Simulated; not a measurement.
**Single-point calculation, with input and output: BN (part 1 of 2)**

- system: BN (F-43m, 54 atoms in the cell)
- method: DFT PBE, scalar-relativistic, plane waves, PAW, no spin polarisation

The structure derives from a Materials Project entry.

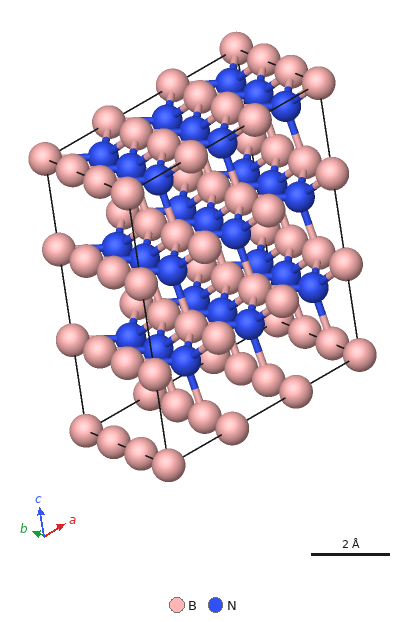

Figure 1. The input geometry (ball-and-stick view of the cell of the calculation, seen slightly off an axis). Near neighbours in the crystal (not all of them lie inside the picture): B has 4 N at 1.57 Å; N has 4 B at 1.57 Å.

Input file
```yaml
crystal:
  lattice:
    - [0.0, 5.439003, 5.439003]
    - [5.439003, 0.0, 5.439003]
    - [5.439003, 5.439003, 0.0]
  atoms:
    - { symbol: B, position: [0.0, 0.0, 0.0] }
    - { symbol: B, position: [0.0, 0.0, 0.333333] }
    - { symbol: B, position: [0.0, 0.0, 0.666667] }
    - { symbol: B, position: [0.0, 0.333333, 0.0] }
    - { symbol: B, position: [0.0, 0.333333, 0.333333] }
    - { symbol: B, position: [0.0, 0.333333, 0.666667] }
    - { symbol: B, position: [0.0, 0.666667, 0.0] }
    - { symbol: B, position: [0.0, 0.666667, 0.333333] }
    - { symbol: B, position: [0.0, 0.666667, 0.666667] }
    - { symbol: B, position: [0.333333, 0.0, 0.0] }
    - { symbol: B, position: [0.333333, 0.0, 0.333333] }
    - { symbol: B, position: [0.333333, 0.0, 0.666667] }
    - { symbol: B, position: [0.333333, 0.333333, 0.0] }
    - { symbol: B, position: [0.333333, 0.333333, 0.333333] }
    - { symbol: B, position: [0.333333, 0.333333, 0.666667] }
    - { symbol: B, position: [0.333333, 0.666667, 0.0] }
    - { symbol: B, position: [0.333333, 0.666667, 0.333333] }
    - { symbol: B, position: [0.333333, 0.666667, 0.666667] }
    - { symbol: B, position: [0.666667, 0.0, 0.0] }
    - { symbol: B, position: [0.666667, 0.0, 0.333333] }
    - { symbol: B, position: [0.666667, 0.0, 0.666667] }
    - { symbol: B, position: [0.666667, 0.333333, 0.0] }
    - { symbol: B, position: [0.666667, 0.333333, 0.333333] }
    - { symbol: B, position: [0.666667, 0.333333, 0.666667] }
    - { symbol: B, position: [0.666667, 0.666667, 0.0] }
    - { symbol: B, position: [0.666667, 0.666667, 0.333333] }
    - { symbol: B, position: [0.666667, 0.666667, 0.666667] }
    - { symbol: "N", position: [0.25, 0.25, 0.25] }
    - { symbol: "N", position: [0.25, 0.25, 0.583333] }
    - { symbol: "N", position: [0.25, 0.25, 0.916667] }
    - { symbol: "N", position: [0.25, 0.583333, 0.25] }
    - { symbol: "N", position: [0.25, 0.583333, 0.583333] }
    - { symbol: "N", position: [0.25, 0.583333, 0.916667] }
    - { symbol: "N", position: [0.25, 0.916667, 0.25] }
    - { symbol: "N", position: [0.25, 0.916667, 0.583333] }
    - { symbol: "N", position: [0.25, 0.916667, 0.916667] }
    - { symbol: "N", position: [0.583333, 0.25, 0.25] }
    - { symbol: "N", position: [0.583333, 0.25, 0.583333] }
    - { symbol: "N", position: [0.583333, 0.25, 0.916667] }
    - { symbol: "N", position: [0.583333, 0.583333, 0.25] }
    - { symbol: "N", position: [0.583333, 0.583333, 0.583333] }
    - { symbol: "N", position: [0.583333, 0.583333, 0.916667] }
    - { symbol: "N", position: [0.583333, 0.916667, 0.25] }
    - { symbol: "N", position: [0.583333, 0.916667, 0.583333] }
    - { symbol: "N", position: [0.583333, 0.916667, 0.916667] }
    - { symbol: "N", position: [0.916667, 0.25, 0.25] }
    - { symbol: "N", position: [0.916667, 0.25, 0.583333] }
    - { symbol: "N", position: [0.916667, 0.25, 0.916667] }
    - { symbol: "N", position: [0.916667, 0.583333, 0.25] }
    - { symbol: "N", position: [0.916667, 0.583333, 0.583333] }
    - { symbol: "N", position: [0.916667, 0.583333, 0.916667] }
    - { symbol: "N", position: [0.916667, 0.916667, 0.25] }
    - { symbol: "N", position: [0.916667, 0.916667, 0.583333] }
    - { symbol: "N", position: [0.916667, 0.916667, 0.916667] }
basis:
  ecutwfc: 420
  fft_grid_basis: typed
kpoints:
  mp_grid: { grid: [2, 2, 2] }
hamiltonian:
  xc: pbe
  pseudopotentials: { kind: paw }
scf:
  occupations: { method: gaussian, width: 0.05 }
output:
  forces: true
  stress: false
  eigenvalues: true
  bader: false
  write_density: true
  volumetric_format: npy
```

Run on 4 threads of Arm Neoverse V2, 24 GiB of memory available, shared host.

Command:
```bash
dft run input.yaml --threads 4 --pin off --max-ram 10240MiB --backend cpu --events-out ev --progress --plain --runs-dir out
```

Output
```
Warning: the atoms were moved onto the symmetric positions of the space group found under crystal.symmetry.tolerance 1.0e-5 (fractional; no operation is sought that the atoms, as they stand in a round, miss by more than twice it, and no atom is moved by as much as it), and the run uses the moved positions. Before a round's move an operation carried an atom to 1.26e-5 Å from where it should land, the largest such distance. Atom 13 (counting from 0) moved farthest, by 6.28e-6 Å; the longest move in fractions of the cell, of whichever atom, is 0.05 of the tolerance, in 1 round. To run the atoms as typed, lower crystal.symmetry.tolerance until the operations that they miss are no longer found, or set crystal.symmetry.detect: false (a key that needs symmetry detection or time reversal refuses this as the deck is read). The positions used, in the order of the run's atom list: position: [0.0, 0.0, 0.0]; position: [0.0, 0.0, 0.3333333333333333]; position: [0.0, 0.0, 0.6666666666666666]; position: [0.0, 0.3333333333333333, 0.0]; position: [0.0, 0.3333333333333333, 0.3333333333333333]; position: [0.0, 0.3333333333333333, 0.6666666666666666]; position: [0.0, 0.6666666666666666, 0.0]; position: [0.0, 0.6666666666666666, 0.3333333333333333]; position: [0.0, 0.6666666666666666, 0.6666666666666666]; position: [0.3333333333333333, 0.0, 0.0]; position: [0.3333333333333333, 0.0, 0.3333333333333333]; position: [0.3333333333333333, 0.0, 0.6666666666666666]; position: [0.3333333333333333, 0.3333333333333333, 0.0]; position: [0.3333333333333333, 0.3333333333333333, 0.3333333333333333]; position: [0.3333333333333333, 0.3333333333333333, 0.6666666666666666]; position: [0.3333333333333333, 0.6666666666666666, 0.0]; position: [0.3333333333333333, 0.6666666666666666, 0.3333333333333333]; position: [0.3333333333333333, 0.6666666666666666, 0.6666666666666666]; position: [0.6666666666666666, 0.0, 0.0]; position: [0.6666666666666666, 0.0, 0.3333333333333333]; position: [0.6666666666666666, 0.0, 0.6666666666666666]; position: [0.6666666666666666, 0.3333333333333333, 0.0]; position: [0.6666666666666666, 0.3333333333333333, 0.3333333333333333]; position: [0.6666666666666666, 0.3333333333333333, 0.6666666666666666]; position: [0.6666666666666666, 0.6666666666666666, 0.0]; position: [0.6666666666666666, 0.6666666666666666, 0.3333333333333333]; position: [0.6666666666666666, 0.6666666666666666, 0.6666666666666666]; position: [0.25, 0.25, 0.25]; position: [0.25, 0.25, 0.5833333333333333]; position: [0.25, 0.25, 0.9166666666666666]; position: [0.25, 0.5833333333333333, 0.25]; position: [0.25, 0.5833333333333333, 0.5833333333333333]; position: [0.25, 0.5833333333333333, 0.9166666666666666]; position: [0.25, 0.9166666666666666, 0.25]; position: [0.25, 0.9166666666666666, 0.5833333333333333]; position: [0.25, 0.9166666666666666, 0.9166666666666666]; position: [0.5833333333333333, 0.25, 0.25]; position: [0.5833333333333333, 0.25, 0.5833333333333333]; position: [0.5833333333333333, 0.25, 0.9166666666666666]; position: [0.5833333333333333, 0.5833333333333333, 0.25]; position: [0.5833333333333333, 0.5833333333333333, 0.5833333333333333]; position: [0.5833333333333333, 0.5833333333333333, 0.9166666666666666]; position: [0.5833333333333333, 0.9166666666666666, 0.25]; position: [0.5833333333333333, 0.9166666666666666, 0.5833333333333333]; position: [0.5833333333333333, 0.9166666666666666, 0.9166666666666666]; position: [0.9166666666666666, 0.25, 0.25]; position: [0.9166666666666666, 0.25, 0.5833333333333333]; position: [0.9166666666666666, 0.25, 0.9166666666666666]; position: [0.9166666666666666, 0.5833333333333333, 0.25]; position: [0.9166666666666666, 0.5833333333333333, 0.5833333333333333]; position: [0.9166666666666666, 0.5833333333333333, 0.9166666666666666]; position: [0.9166666666666666, 0.9166666666666666, 0.25]; position: [0.9166666666666666, 0.9166666666666666, 0.5833333333333333]; position: [0.9166666666666666, 0.9166666666666666, 0.9166666666666666];
Engine: dft, aarch64-unknown-linux-gnu
Pseudopotentials: kind: paw
Pseudopotential: B, paw, valence charge 3, recommended cutoff 420 eV (normal), B.paw
Pseudopotential: N, paw, valence charge 5, recommended cutoff 420 eV (normal), N.paw
Functional definition: PBE
  parameter kappa = 0.804
  parameter beta = 0.06672455060314922
  exchange = pbe_x(kappa = kappa, mu = beta*pi^2/3)
  correlation = pbe_c(beta = beta)
Crystal: 54 atoms, lattice volume = 321.801 Å³
Basis set: ecut = 420 eV, 6231 PW (Γ), exchange–correlation on 108×108×108 points (8 copies of the dense FFT grid, shifted against one another)
Bands: 162, of which v1, the nominal top of the filled ones, is band 108 counted from 1 (107 counted from 0)
Symmetry: 648 space group operations
Space group: F-43m (ITA 216), of the structure as read, at distance tolerance 6.9e-5 Å
k-points: 3 of 8
Non-local potential: B, projectors of the file, l = 0: 2, l = 1: 2, l = 2: 1
Non-local potential: N, projectors of the file, l = 0: 2, l = 1: 2, l = 2: 1
PAW form: soft (Blöchl's): semilocal exchange-correlation on the pseudo side does not see the compensation charge
PAW one-centre angular grid: B, 110 points (default); XC on 64 Gauss nodes
PAW one-centre angular grid: N, 110 points (default); XC on 64 Gauss nodes
Initial density: superposition of atomic densities (neutral atoms: chi_scale 0, normalization atom), corrected by the library's trained network
Initial wavefunctions: pseudopotential atomic-orbital guess
Functional: x = pbe(κ = 0.804, μ = 0.2195149727645171), c = pbe(β = 0.06672455060314922)
SCF iter   1: F=—  HF=-14641.335660 eV  |F-HF|=—  |Δ(HF+E_count)|=         —  Δρ=1.77e-3  dr2=6.35e-3  ethr=1.77e-3  ⟨swp⟩=5.0  Hψ=1925  notcnv=0  defer=96
preconditioner: auto → Resta (q_TF=auto, 2.553 Å⁻¹)  ε∞=4.0  [insulator: Δε(μ)=4.466 eV  Ē_g=17.675 eV  σ=0.050 eV  W_gap=1.00  n_scr=88 (ndim 8)  ℏωp=30.4 eV  f_vac=0.000  D(μ)=0.00/eV (n_scr^D=0)  ε∞_Penn≈4.0]
SCF iter   2: F=—  HF=-14641.338840 eV  |F-HF|=—  |Δ(HF+E_count)|=   3.18e-3  Δρ=8.75e-4  dr2=9.28e-4  ethr=2.94e-6  ⟨swp⟩=2.0  Hψ=833  notcnv=0  defer=108
SCF iter   3: F=—  HF=-14641.340398 eV  |F-HF|=—  |Δ(HF+E_count)|=   1.56e-3  Δρ=3.26e-4  dr2=1.73e-4  ethr=4.30e-7  ⟨swp⟩=2.0  Hψ=600  notcnv=0  defer=15
automatic band count: iteration 3 solves 125 bands in place of 162: the levels show a gap, and the empty bands left out lie too high to hold charge; the band table lists the bands solved (type scf.n_extra_bands for more)
SCF iter   4: F=—  HF=-14641.340621 eV  |F-HF|=—  |Δ(HF+E_count)|=   2.23e-4  Δρ=3.89e-5  dr2=1.98e-6  ethr=8.03e-8  ⟨swp⟩=2.3  Hψ=637  notcnv=0  defer=15
SCF iter   5: F=—  HF=-14641.340486 eV  |F-HF|=—  |Δ(HF+E_count)|=   1.35e-4  Δρ=3.49e-6  dr2=2.35e-8  ethr=4.63e-11  ⟨swp⟩=8.7  Hψ=1778  notcnv=0
SCF iter   6: F=-14641.340486 eV  HF=-14641.340486 eV  |F-HF|=5.69e-10  |Δ(HF+E_count)|=   2.95e-8  Δρ=4.11e-7  dr2=2.34e-10  ethr=1.09e-11  ⟨swp⟩=1.0  Hψ=1054  notcnv=0
SCF 1 converged in 6 iterations: F = -14641.340486 eV  dr2 = 2.34e-10
  greatest PAW one-centre occupation: 0.786 electrons in one spin orbital (limit 2), on the N atom at site 53 (counted from 0), in its partial waves of l = 0
```

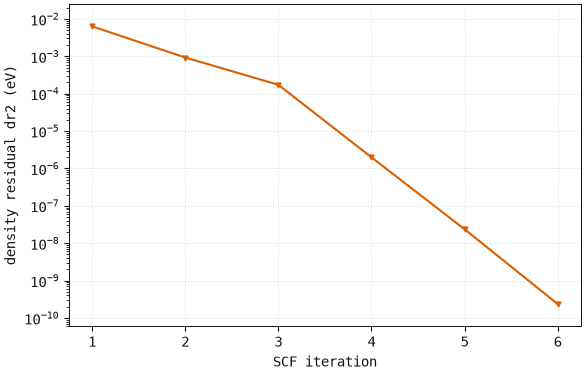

Figure 2. Convergence of the self-consistent field: density residual dr2 against the SCF iteration. The residual falls at every step.

```
SCF converged after 6 iterations
Free energy (F): -14641.340486 eV
Harris-Foulkes:  -14641.340486 eV  (|F-HF|=5.69e-10)
Internal energy: -14641.340486 eV  (E = F + TS)
E sigma→0 (E₀):  -14641.340486 eV
Fermi energy:    13.266240 eV
--- Per-component energies (eV) ---
  E_band       = 692.802319
  E_kinetic    = 4997.845188
  E_local      = -4758.112602  (includes V_loc(G=0)·N_el)
  E_nonlocal   = 1525.507663
  E_hartree    = 1332.760734
  E_xc         = -2519.465710
  E_vxc        = -3133.499020  (∫ρ·V_xc dr)
  E_paw        = -5572.853041  (= ΣΔE_a)
  E_vpaw       = -604.463329  (= ΣTr[D̂ρ^β])
  E_aug_tail   = 0.002772  (compensation charges beyond the density's cutoff)
  E_ewald      = -9647.025491
  E_smearing   = -0.000000  (= −TS)
  E_closure    = -0.000000  (closes the sum)
  Σ components = -14641.340486   (vs F -14641.340486, Δ=0.00e0)
```

Run time: the run behind this (54 atoms in its input) took 2.9 s of wall time on 4 threads of Arm Neoverse V2. The machine was shared, so the time is rough. The program was a development build.
